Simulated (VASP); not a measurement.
# HfS₃: single-point calculation

The run: single-point calculation of HfS₃ (P1, 8 atoms in the cell). Method and program: Kohn-Sham DFT of a periodic cell, PBE, VASP PAW PBE potentials, recommended, no spin polarisation (VASP 6.6.1).

The structure derives from a Materials Project entry. It belongs to a series of runs on one base structure; here: mixing = BMIX=0.0001; atoms moved at random by about 0.02 A.

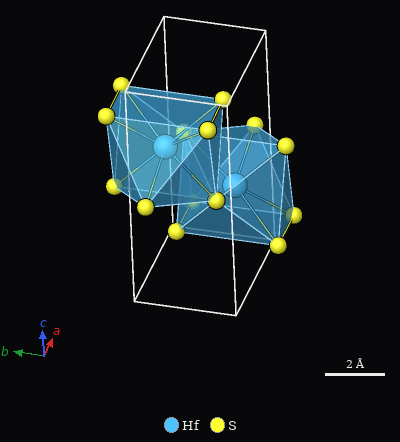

Fig. 1: The structure (polyhedral view of the cell of the calculation, seen at an oblique angle; polyhedra are completed across the faces of the cell).

**Key numbers**

- outcome: converged
- space group (tolerance 0.01 Å): P1 (1)
- electrons treated: 56
- free energy: −54.1557 eV
- Fermi energy: 3.983 eV
- gap on the k-point mesh: 1.11 eV
- pressure: 1.37 GPa
- largest force (length of the vector): 0.541 eV/Å
- hardware: 1 thread of Intel Xeon (Granite Rapids), 192 GiB of memory available, shared host
- wall time: 2.7 min
- peak memory: 0.35 GiB

**Notes**

Spin–orbit coupling is left out, which matters for Hf.

**INCAR**
```
SYSTEM = HfS3
PREC = Accurate ; ENCUT = 520
EDIFF = 1E-6 ; ISMEAR = 0
SIGMA = 0.02 ; LREAL = .FALSE.
LASPH = .TRUE. ; NELM = 100
ALGO = Fast ; ISIF = 2
LWAVE = .FALSE. ; LCHARG = .FALSE.
GGA = PE ; NBANDS = 38
BMIX = 1E-4
```

**KPOINTS**
```
regular mesh
0
G
  4 5 3
  0 0 0
```

**POSCAR**
```
HfS3
1.0
    5.1340115123      0.0000000000      0.0000000000
    0.0000000000      3.5988844500      0.0000000000
   -1.2058819440      0.0000000000      9.0894540011
Hf S
2 6
Direct
    0.7138410000      0.2516930000      0.3476800000
    0.2871240000      0.7467760000      0.6524470000
    0.4765200000      0.7514030000      0.1793270000
    0.5283720000      0.2542080000      0.8239330000
    0.7614720000      0.7498210000      0.5521280000
    0.2395400000      0.2460150000      0.4462410000
    0.1244470000      0.2505130000      0.8228300000
    0.8776230000      0.7501400000      0.1787330000
```

Run as:
```bash
cat potpaw_PBE.64/Hf_pv/POTCAR potpaw_PBE.64/S/POTCAR > POTCAR
mpirun -np 1 vasp_std > vasp.out
```

**OSZICAR**
```
N       E                     dE             d eps       ncg     rms          rms(c)
DAV:   1     0.313424794035E+03    0.31342E+03   -0.27384E+04  2412   0.133E+03
DAV:   2    -0.321294849962E+02   -0.34555E+03   -0.33409E+03  2938   0.292E+02
DAV:   3    -0.566330441371E+02   -0.24504E+02   -0.24261E+02  2920   0.670E+01
DAV:   4    -0.572205406403E+02   -0.58750E+00   -0.58538E+00  3160   0.117E+01
DAV:   5    -0.572335600661E+02   -0.13019E-01   -0.13010E-01  2994   0.173E+00    0.665E+01
RMM:   6    -0.541109709475E+02    0.31226E+01   -0.95907E+00  2500   0.978E+00    0.465E+01
RMM:   7    -0.546579020138E+02   -0.54693E+00   -0.66116E+00  2692   0.842E+00    0.402E+00
RMM:   8    -0.544785059396E+02    0.17940E+00   -0.36332E+00  2764   0.566E+00    0.377E+00
RMM:   9    -0.541527014664E+02    0.32580E+00   -0.46149E-01  2440   0.256E+00    0.173E+00
RMM:  10    -0.541572149738E+02   -0.45135E-02   -0.72058E-02  2940   0.993E-01    0.120E+00
RMM:  11    -0.541557253255E+02    0.14896E-02   -0.12807E-02  3038   0.415E-01    0.228E-01
RMM:  12    -0.541556868664E+02    0.38459E-04   -0.31371E-03  3045   0.197E-01    0.234E-01
RMM:  13    -0.541556740496E+02    0.12817E-04   -0.70303E-04  3255   0.975E-02    0.715E-02
RMM:  14    -0.541556879949E+02   -0.13945E-04   -0.32766E-04  3060   0.580E-02    0.417E-02
RMM:  15    -0.541556745341E+02    0.13461E-04   -0.69674E-05  2942   0.321E-02    0.129E-02
RMM:  16    -0.541556753624E+02   -0.82835E-06   -0.24477E-05  2991   0.162E-02    0.135E-02
RMM:  17    -0.541556755185E+02   -0.15610E-06   -0.38535E-06  2416   0.707E-03
   1 F= -.54155676E+02 E0= -.54155676E+02  d E =-.480130E-12
```

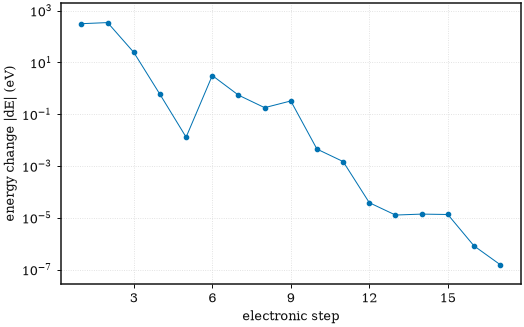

Fig. 2: Convergence of the self-consistent field: energy change |dE| against the electronic step. It takes 17 electronic steps. The density is held fixed in the first few steps, and dE rises again when its update begins.

**Parts of OUTCAR**
```
SYSTEM = HfS3
   PREC = Accurate
   ENCUT = 520
   EDIFF = 1E-6
   ISMEAR = 0
   LREAL = .FALSE.
   LASPH = .TRUE.
   NELM = 100
   ISIF = 2
   GGA = PE

 Found     31 irreducible k-points:

 Following reciprocal coordinates:
            Coordinates               Weight
  0.000000  0.000000  0.000000      1.000000
  0.250000  0.000000 -0.000000      2.000000
  0.500000  0.000000 -0.000000      1.000000
  0.000000  0.200000  0.000000      2.000000
  0.250000  0.200000 -0.000000      2.000000
 -0.250000  0.200000  0.000000      2.000000
   k-points           NKPTS =     31   k-points in BZ     NKDIM =     31   number of bands    NBANDS=     38
   number of dos      NEDOS =    301   number of ions     NIONS =      8
   total plane-waves  NPLWV =  78400
   dimension x,y,z NGX =    40 NGY =   28 NGZ =   70
   dimension x,y,z NGXF=    80 NGYF=   56 NGZF=  140
   ions per type =               2   6
   NGX,Y,Z   is equivalent  to a cutoff of  12.95, 12.93, 12.69 a.u.
   NGXF,Y,Z  is equivalent  to a cutoff of  25.91, 25.87, 25.38 a.u.
 SYSTEM =  HfS3
   PREC   = accura    normal or accurate (medium, high low for compatibility)
   ISTART =      0    job   : 0-new  1-cont  2-samecut
   ICHARG =      2    charge: 1-file 2-atom 10-const
   ISPIN  =      1    spin polarized calculation?
   LNONCOLLINEAR =      F non collinear calculations
   LSORBIT =      F    spin-orbit coupling
   LASPH  =      T    aspherical Exc in radial PAW
   ENCUT  =  520.0 eV  38.22 Ry    6.18 a.u.   9.55  6.69 17.05*2*pi/ulx,y,z
   NELM   =    100;   NELMIN=  2; NELMDL= -5     # of ELM steps
   EDIFF  = 0.1E-05   stopping-criterion for ELM
   LREAL  =      F    real-space projection
   EDIFFG = 0.1E-04   stopping-criterion for IOM
   NSW    =      0    number of steps for IOM
   IBRION =     -1    ionic relax: 0-MD 1-quasi-New 2-CG
   NFREE  =      0    steps in history (QN), initial steepest desc. (CG)
   ISIF   =      2    stress and relaxation
   ISYM   =      2    0-nonsym 1-usesym 2-fastsym
   POTIM  = 0.5000    time-step for ionic-motion
   TEBEG  =    0.0;   TEEND  =   0.0 temperature during run
   PSTRESS=    0.0 pullay stress
   NELECT =      56.0000    total number of electrons
   NUPDOWN=      -1.0000    fix difference up-down
   EMIN   =  10.00;   EMAX   =-10.00  energy-range for DOS
   EFERMI =   0.00;   METHOD = LEGACY
   ISMEAR =     0;   SIGMA  =   0.02  broadening in eV -4-tet -1-fermi 0-gaus
   EFERMI_NEDOS =   21; number of points for ismear=-14 and -15
   IALGO  =     68    algorithm
   IMIX   =      4    mixing-type and parameters
     AMIX     =   0.40;   BMIX     =  0.00
     AMIX_MAG =   1.60;   BMIX_MAG =  0.00
  volume/ion in A,a.u.               =      20.99       141.67
  Fermi-wavevector in a.u.,A,eV,Ry     =   1.135229  2.145271 17.534427  1.288744
  Thomas-Fermi vector in A             =   2.271933
   LORBIT       =      0    0 simple, 1 ext, 2 COOP (PROOUT), +10 PAW based schemes
   GGA     = PE    functional components
   LHFCALC =     F    Hartree Fock is set to
   AEXX    =    0.0000 exact exchange contribution
   IVDW    =     0    specifies the selected vdW correction
   LEPSILON=     F    determine dielectric tensor
   LRPA    =     F    only Hartree local field effects (RPA)
 non-spin polarized calculation
 RMM-DIIS sequential band-by-band and
 Gauss-broadening in eV      SIGMA  =   0.02
  energy-cutoff  :      520.00
  volume of cell :      167.94
 maximum number of plane-waves:      4561
 NGX is ok and might be reduce to    40
   NGX = 19   NGY = 13   NGZ = 35

 number of electron      55.9999997 magnetization

 Free energy of the ion-electron system (eV)
  ---------------------------------------------------
  ext. energy  EPLUGINS =         0.00000000
  ---------------------------------------------------
  free energy    TOTEN  =       -54.15567552 eV

  energy without entropy =      -54.15567552  energy(sigma->0) =      -54.15567552

 E-fermi :   3.9828     XC(G=0):  -9.7666     alpha+bet :-10.4898

 val. band max:        3.8923305627   @ k =   0.2500   0.0000  -0.0000
 cond. band min:       5.0053384165   @ k =   0.0000   0.0000   0.3333
 fundamental gap:      1.1130078538
 Fermi energy:         3.9828383317

 k-point     1 :       0.0000    0.0000    0.0000
  band No.  band energies     occupation
      1     -26.6563      2.00000
      2     -26.6084      2.00000
      3     -26.5427      2.00000
      4     -26.4973      2.00000
      5     -26.4661      2.00000
      6     -26.4133      2.00000
      7     -11.3040      2.00000
      8     -11.0346      2.00000
      9      -8.7387      2.00000
     10      -7.4502      2.00000
     11      -6.2209      2.00000
     12      -6.2013      2.00000
     13      -1.9441      2.00000
     14      -1.6330      2.00000
     15      -1.0304      2.00000
     16      -0.5770      2.00000
     17      -0.5524      2.00000
     18       0.3321      2.00000
     19       0.4882      2.00000
     20       1.5000      2.00000
     21       1.9044      2.00000
     22       2.7837      2.00000
     23       3.2511      2.00000
     24       3.3919      2.00000
     25       3.4325      2.00000
     26       3.5607      2.00000
     27       3.7999      2.00000
     28       3.8698      2.00000
     29       5.0662      0.00000
     30       5.7049      0.00000
     31       7.6506      0.00000
     32       7.7564      0.00000
     33       7.9742      0.00000
     34       8.2171      0.00000
     35       8.3832      0.00000
     36       8.5510      0.00000
     37       8.6105      0.00000
     38       8.8386      0.00000

 k-point     2 :       0.2500    0.0000   -0.0000
  band No.  band energies     occupation
      1     -26.6547      2.00000
      2     -26.6108      2.00000
      3     -26.5425      2.00000
      4     -26.4973      2.00000
      5     -26.4667      2.00000
      6     -26.4158      2.00000
      7     -11.1892      2.00000
      8     -10.9663      2.00000
      9      -8.5592      2.00000
     10      -7.6900      2.00000
     11      -6.6656      2.00000
     12      -6.5576      2.00000
     13      -1.4528      2.00000
     14      -1.1267      2.00000
     15      -0.5798      2.00000
     16      -0.3331      2.00000
     17       0.1458      2.00000
     18       0.3902      2.00000
     19       0.5302      2.00000
     20       1.4133      2.00000
     21       1.9628      2.00000
     22       2.2786      2.00000
     23       2.5146      2.00000
     24       2.8567      2.00000
     25       3.4437      2.00000
     26       3.5706      2.00000
     27       3.6559      2.00000
     28       3.8923      2.00000
     29       5.3164      0.00000
     30       5.7375      0.00000
     31       6.6798      0.00000
     32       7.0658      0.00000
     33       7.3112      0.00000
     34       7.8530      0.00000
     35       8.0098      0.00000
     36       8.3148      0.00000
     37       8.8022      0.00000
     38       9.0022      0.00000

 k-point     3 :       0.5000    0.0000   -0.0000
  band No.  band energies     occupation
      1     -26.6531      2.00000
      2     -26.6133      2.00000
      3     -26.5423      2.00000
      4     -26.4974      2.00000
      5     -26.4672      2.00000
      6     -26.4183      2.00000
      7     -11.0503      2.00000
      8     -10.9033      2.00000
      9      -8.1707      2.00000
     10      -8.1382      2.00000
     11      -7.0089      2.00000
     12      -6.9055      2.00000
     13      -1.0984      2.00000
     14      -0.7805      2.00000
     15       0.0611      2.00000
     16       0.1370      2.00000
     17       0.4503      2.00000
     18       0.5753      2.00000
     19       1.3469      2.00000
     20       1.4162      2.00000
     21       1.6190      2.00000
     22       1.6806      2.00000
     23       2.2264      2.00000
     24       2.2690      2.00000
     25       3.2753      2.00000
     26       3.6285      2.00000
     27       3.6774      2.00000
     28       3.7050      2.00000
     29       5.3939      0.00000
     30       5.5785      0.00000
     31       5.7456      0.00000
     32       5.8044      0.00000
     33       6.9789      0.00000
     34       7.0194      0.00000
     35       8.1449      0.00000
     36       8.2050      0.00000
     37       8.7202      0.00000
     38       8.8295      0.00000

 k-point     4 :       0.0000    0.2000    0.0000
  band No.  band energies     occupation
      1     -26.6453      2.00000
      2     -26.6061      2.00000
      3     -26.5917      2.00000
      4     -26.5534      2.00000
      5     -26.4602      2.00000
      6     -26.4083      2.00000
      7     -11.1272      2.00000
      8     -10.9257      2.00000
      9      -8.6071      2.00000
     10      -7.4466      2.00000
     11      -6.1406      2.00000
     12      -6.1237      2.00000
     13      -1.7147      2.00000
     14      -1.6755      2.00000
     15      -0.8081      2.00000
     16      -0.5392      2.00000
     17      -0.3193      2.00000
     18      -0.0375      2.00000
     19       0.2277      2.00000
     20       1.1143      2.00000
     21       1.3111      2.00000
     22       2.5741      2.00000
     23       2.6169      2.00000
     24       2.6933      2.00000
     25       2.9163      2.00000
     26       3.2128      2.00000
     27       3.2777      2.00000
     28       3.3212      2.00000
     29       6.1951      0.00000
     30       6.5750      0.00000
     31       7.7772      0.00000
     32       7.8542      0.00000
     33       8.0725      0.00000
     34       8.1184      0.00000
     35       8.2294      0.00000
     36       8.4156      0.00000
     37       8.8213      0.00000
     38       9.1583      0.00000

 k-point     5 :       0.2500    0.2000   -0.0000
  band No.  band energies     occupation
      1     -26.6442      2.00000
      2     -26.6049      2.00000
      3     -26.5941      2.00000
      4     -26.5539      2.00000
      5     -26.4609      2.00000
      6     -26.4105      2.00000
      7     -11.0267      2.00000
      8     -10.8522      2.00000
      9      -8.4305      2.00000
     10      -7.6224      2.00000
     11      -6.5787      2.00000
     12      -6.4983      2.00000
     13      -1.2969      2.00000
     14      -0.9292      2.00000
     15      -0.4423      2.00000
     16      -0.2535      2.00000
     17      -0.0684      2.00000
     18       0.0491      2.00000
     19       0.1397      2.00000
     20       1.3661      2.00000
     21       1.4137      2.00000
     22       1.5368      2.00000
     23       2.4466      2.00000
     24       2.6217      2.00000
     25       2.7943      2.00000
     26       2.9773      2.00000
     27       3.2704      2.00000
     28       3.4432      2.00000
     29       6.3793      0.00000
     30       6.5376      0.00000
     31       6.9633      0.00000
     32       7.0687      0.00000
     33       7.5227      0.00000
     34       7.9332      0.00000
     35       8.0376      0.00000
     36       8.3319      0.00000
     37       8.5153      0.00000
     38       8.9524      0.00000

 k-point     6 :      -0.2500    0.2000    0.0000
  band No.  band energies     occupation
      1     -26.6442      2.00000
      2     -26.6048      2.00000
      3     -26.5941      2.00000
      4     -26.5539      2.00000
      5     -26.4609      2.00000
      6     -26.4105      2.00000
      7     -11.0266      2.00000
      8     -10.8524      2.00000
      9      -8.4302      2.00000
     10      -7.6226      2.00000
     11      -6.5789      2.00000
     12      -6.4979      2.00000
     13      -1.2993      2.00000
     14      -0.9324      2.00000
     15      -0.4444      2.00000
     16      -0.2483      2.00000
     17      -0.0681      2.00000
     18       0.0426      2.00000
     19       0.1493      2.00000
     20       1.3672      2.00000
     21       1.4061      2.00000
     22       1.5418      2.00000
     23       2.4533      2.00000
     24       2.6127      2.00000
     25       2.8111      2.00000
     26       2.9701      2.00000
     27       3.2663      2.00000
     28       3.4391      2.00000
     29       6.3838      0.00000
     30       6.5330      0.00000
     31       6.9620      0.00000
     32       7.0662      0.00000
     33       7.5300      0.00000
     34       7.9284      0.00000
     35       8.0420      0.00000
     36       8.3344      0.00000
     37       8.5159      0.00000
     38       8.9635      0.00000

 [... further k-points ...]

------------------------ aborting loop because EDIFF is reached ----------------------------------------

  FORCE on cell =-STRESS in cart. coord.  units (eV):
  Direction    XX          YY          ZZ          XY          YZ          ZX
  --------------------------------------------------------------------------------------
  -------------------------------------------------------------------------------------
  Total        1.8285106      1.3364553      1.1497378     -0.0129460     -0.2529445      0.1963122
  in kB       17.4439783     12.7497740     10.9684899     -0.1235043     -2.4130886      1.8728174
  external PRESSURE =      13.7207474 kB  Pullay stress =       0.0000000 kB

 VOLUME and BASIS-vectors are now :
 -----------------------------------------------------------------------------
  energy-cutoff  :      520.00
  volume of cell :      167.94
      direct lattice vectors                 reciprocal lattice vectors
     5.134011512  0.000000000  0.000000000     0.194779462  0.000000000  0.025841050
     0.000000000  3.598884450  0.000000000     0.000000000  0.277863881  0.000000000
    -1.205881944  0.000000000  9.089454001     0.000000000  0.000000000  0.110017609

 POSITION                                       TOTAL-FORCE (eV/Angst)
 -----------------------------------------------------------------------------------
      3.24561      0.90581      3.16022         0.161625     -0.063321      0.303790
      0.68732      2.68756      5.93039        -0.038887      0.137651     -0.213288
      2.23021      2.70421      1.62998        -0.505045      0.002851     -0.194998
      1.71910      0.91487      7.48910         0.202902     -0.088104     -0.025982
      3.24360      2.69852      5.01854         0.087199      0.004180      0.095870
      0.69169      0.88538      4.05609        -0.098731      0.068593      0.139282
     -0.35332      0.90157      7.47908        -0.204004     -0.071190     -0.018096
      4.29020      2.69967      1.62459         0.394942      0.009341     -0.086578
 -----------------------------------------------------------------------------------
    total drift:                                0.000285      0.000101     -0.000070

  FREE ENERGIE OF THE ION-ELECTRON SYSTEM (eV)
  ---------------------------------------------------
  free  energy   TOTEN  =       -54.1556755185 eV

  energy  without entropy=      -54.1556755185  energy(sigma->0) =      -54.15567552
```

**CONTCAR**
```
HfS3
   1.00000000000000
     5.1340115122999999    0.0000000000000000    0.0000000000000000
     0.0000000000000000    3.5988844499999999    0.0000000000000000
    -1.2058819439999999    0.0000000000000000    9.0894540011000000
  Hf              S
     2     6
Direct
     0.7138410000000022    0.2516930000000031    0.3476799999999969
     0.2871239999999986    0.7467759999999970    0.6524470000000022
     0.4765200000000007    0.7514030000000034    0.1793270000000007
     0.5283719999999974    0.2542079999999984    0.8239329999999967
     0.7614719999999977    0.7498209999999972    0.5521280000000033
     0.2395399999999981    0.2460149999999999    0.4462410000000006
     0.1244470000000035    0.2505129999999980    0.8228300000000033
     0.8776229999999998    0.7501400000000018    0.1787330000000011

  0.00000000E+00  0.00000000E+00  0.00000000E+00
  0.00000000E+00  0.00000000E+00  0.00000000E+00
  0.00000000E+00  0.00000000E+00  0.00000000E+00
  0.00000000E+00  0.00000000E+00  0.00000000E+00
  0.00000000E+00  0.00000000E+00  0.00000000E+00
  0.00000000E+00  0.00000000E+00  0.00000000E+00
  0.00000000E+00  0.00000000E+00  0.00000000E+00
  0.00000000E+00  0.00000000E+00  0.00000000E+00
```

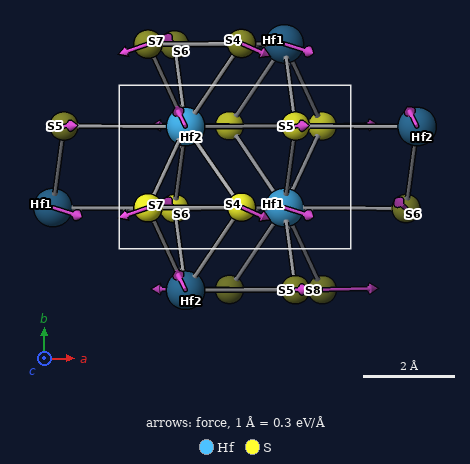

Fig. 3: Forces on the atoms as pink arrows (ball-and-stick view of the cell of the calculation, along the c axis; neighbours outside the cell are drawn fainter; atoms are numbered from 1 in the order of the input). The largest act on S3 (0.54 eV/Å); S8 (0.40 eV/Å); Hf1 (0.35 eV/Å); Hf2 (0.26 eV/Å), among others. The geometry is not a stationary point of this energy.
